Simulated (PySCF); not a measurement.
# Cl2 (chlorine) at M06-L/aug-cc-pVTZ

Aim: the energy change on altering one bond length of Cl2 (chlorine) at M06-L/aug-cc-pVTZ, from 2 runs. 

The results are computed with PySCF 2.14.0.

2 further runs of the same task are left out: 2 set aside as unsound or not needed. Runs told in other sessions of the task aren't counted.

### Step 1. The molecule

Cl2: 2 atoms, total charge 0, spin state singlet. As SMILES, `ClCl`. Geometry: relaxed at GFN2-xTB.

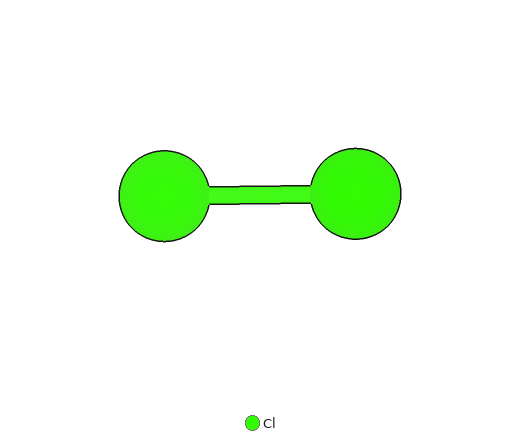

Viewed from a chosen angle; chlorine green.

### Step 2. A single-point energy at M06-L/aug-cc-pVTZ

geometry.xyz

```xyz
2
Cl2
Cl     0.859850    -0.286310     0.440860
Cl    -0.859850     0.286310    -0.440860
```

input.py

```python
from pyscf import gto, dft

molecule = gto.M(
    atom='geometry.xyz',
    verbose=3,
    max_memory=1860,
    spin=0,
    basis='aug-cc-pvtz',
)

myscf = dft.RKS(molecule)
myscf.xc = 'm06-l'
myscf.grids.level = 5
myscf.conv_tol = 1e-10
myscf.kernel()
if not myscf.converged:
    myscf = myscf.newton().run(myscf.mo_coeff, myscf.mo_occ)

e_tot = myscf.e_tot
print('E(%s) = %.9f' % ('M06-L', e_tot))
```

Command:

```
$ OMP_NUM_THREADS=1 python input.py
```

The program printed:

```text
converged SCF energy = -920.38886753624
E(M06-L) = -920.388867536
```

Run time: 11 s. Hardware: 1 thread of Intel Xeon Platinum 8259CL at 2.50GHz (Skylake/Cascade Lake), shared host; peak memory 0.53 GiB.

### Step 3. The distorted shape at the same level

input.py

```python
from pyscf import gto, dft

molecule = gto.M(
    atom=[
    ('Cl', (1.117844, -0.372216, 0.573138)),
    ('Cl', (-0.859850, 0.286310, -0.440860)),
],
    spin=0,
    max_memory=1860,
    verbose=4,
    basis='aug-cc-pvtz',
)

calc0 = dft.RKS(molecule)
calc0.xc = 'm06-l'
calc0.grids.level = 5
calc0.conv_tol = 1e-10
calc0.kernel()
if not calc0.converged:
    calc0 = calc0.newton().run(calc0.mo_coeff, calc0.mo_occ)

energy = calc0.e_tot
print(f'total energy: {energy:.8f} hartree')
```

Command:

```
$ OMP_NUM_THREADS=1 python input.py
```

The program printed:

```text
PySCF version 2.14.0

[INPUT] num. atoms = 2
[INPUT] num. electrons = 34
[INPUT] charge = 0
[INPUT] spin (= nelec alpha-beta = 2S) = 0
[INPUT] symmetry False subgroup None
[INPUT] Mole.unit = angstrom
[INPUT] Symbol           X                Y                Z      unit          X                Y                Z       unit  Magmom
[INPUT]  1 Cl     1.117844000000  -0.372216000000   0.573138000000 AA    2.112419009988  -0.703386299181   1.083073851581 Bohr   0.0
[INPUT]  2 Cl    -0.859850000000   0.286310000000  -0.440860000000 AA   -1.624881008207   0.541047486724  -0.833104659276 Bohr   0.0

nuclear repulsion = 65.975945858161
number of shells = 26
number of NR pGTOs = 150
number of NR cGTOs = 100
basis = aug-cc-pvtz
ecp = {}

******** <class 'pyscf.dft.rks.RKS'> ********
method = RKS
initial guess = minao
damping factor = 0
level_shift factor = 0
DIIS = <class 'pyscf.scf.diis.CDIIS'>
diis_start_cycle = 1
diis_space = 8
diis_damp = 0
SCF conv_tol = 1e-10
SCF conv_tol_grad = None
SCF max_cycles = 50
direct_scf = True
direct_scf_tol = 1e-13
XC library pyscf.dft.libxc version 7.0.0
    S. Lehtola, C. Steigemann, M. J.T. Oliveira, and M. A.L. Marques.,  SoftwareX 7, 1–5 (2018)
XC functionals = m06-l
    Y. Zhao and D. G. Truhlar.,  Theor. Chem. Acc. 120, 215 (2008)
radial grids:
    Treutler-Ahlrichs [JCP 102, 346 (1995); DOI:10.1063/1.469408] (M4) radial grids

becke partition: Becke, JCP 88, 2547 (1988); DOI:10.1063/1.454033
pruning grids: <function nwchem_prune>
grids dens level: 5
symmetrized grids: False
atomic radii adjust function: <function treutler_atomic_radii_adjust>
small_rho_cutoff = 0
Set gradient conv threshold to 1e-05
Initial guess from minao.
tot grids = 86096
init E= -920.348830531579
  HOMO = -0.3213490955117  LUMO = -0.239507566212062  gap/eV = 2.22702
cycle= 1 E= -920.360050213665  delta_E= -0.0112  |g|= 0.126  |ddm|= 1.05
  HOMO = -0.29343437211359  LUMO = -0.233199425756502  gap/eV = 1.63908
cycle= 2 E= -920.363419425036  delta_E= -0.00337  |g|= 0.0354  |ddm|= 0.146
  HOMO = -0.297232470899913  LUMO = -0.231921331097462  gap/eV = 1.77721
cycle= 3 E= -920.363575728015  delta_E= -0.000156  |g|= 0.024  |ddm|= 0.0301
  HOMO = -0.298105979686218  LUMO = -0.232665294524997  gap/eV = 1.78073
cycle= 4 E= -920.363724155623  delta_E= -0.000148  |g|= 0.00347  |ddm|= 0.0139
  HOMO = -0.297516443788064  LUMO = -0.231977853636521  gap/eV = 1.78340
cycle= 5 E= -920.363727159705  delta_E= -3e-06  |g|= 0.000999  |ddm|= 0.00329
  HOMO = -0.297711308467878  LUMO = -0.232169373927085  gap/eV = 1.78349
cycle= 6 E= -920.363727347251  delta_E= -1.88e-07  |g|= 7.39e-05  |ddm|= 0.000752
  HOMO = -0.297690075248048  LUMO = -0.232144695305675  gap/eV = 1.78358
cycle= 7 E= -920.363727348586  delta_E= -1.33e-09  |g|= 5.58e-06  |ddm|= 7.39e-05
  HOMO = -0.297691168027789  LUMO = -0.232145868820773  gap/eV = 1.78358
cycle= 8 E= -920.363727348594  delta_E= -8.19e-12  |g|= 7.11e-07  |ddm|= 1.12e-05
  HOMO = -0.297691251544112  LUMO = -0.232145960029251  gap/eV = 1.78358
Extra cycle  E= -920.36372734859  delta_E= 3.64e-12  |g|= 4.4e-07  |ddm|= 1.95e-06
converged SCF energy = -920.36372734859
total energy: -920.36372735 hartree
```

It took 11 s on 1 thread of Intel Xeon Platinum 8259CL at 2.50GHz (Skylake/Cascade Lake), shared host; peak memory 0.54 GiB.

### Step 4. Results

At M06-L/aug-cc-pVTZ:

| quantity | value |
| --- | --- |
| first shape: total energy | -920.38887 Eh |
| first shape: dipole moment | 0.00 D |
| first shape: HOMO energy | -7.56 eV |
| first shape: LUMO energy | -4.18 eV |
| first shape: HOMO–LUMO gap | 3.38 eV |
| distorted shape: total energy | -920.36373 Eh |
| distorted shape: dipole moment | 0.00 D |
| distorted shape: HOMO energy | -8.10 eV |
| distorted shape: LUMO energy | -6.32 eV |
| distorted shape: HOMO–LUMO gap | 1.78 eV |
| energy change with the Cl1–Cl2 bond stretched from 2.016 to 2.318 Å | 0.684 eV |

**Reading.** With the Cl1–Cl2 bond stretched from 2.016 to 2.318 Å the energy rises by 0.68 eV (66.0 kJ/mol). The first shape isn't relaxed at this level, so the change isn't measured from a minimum.
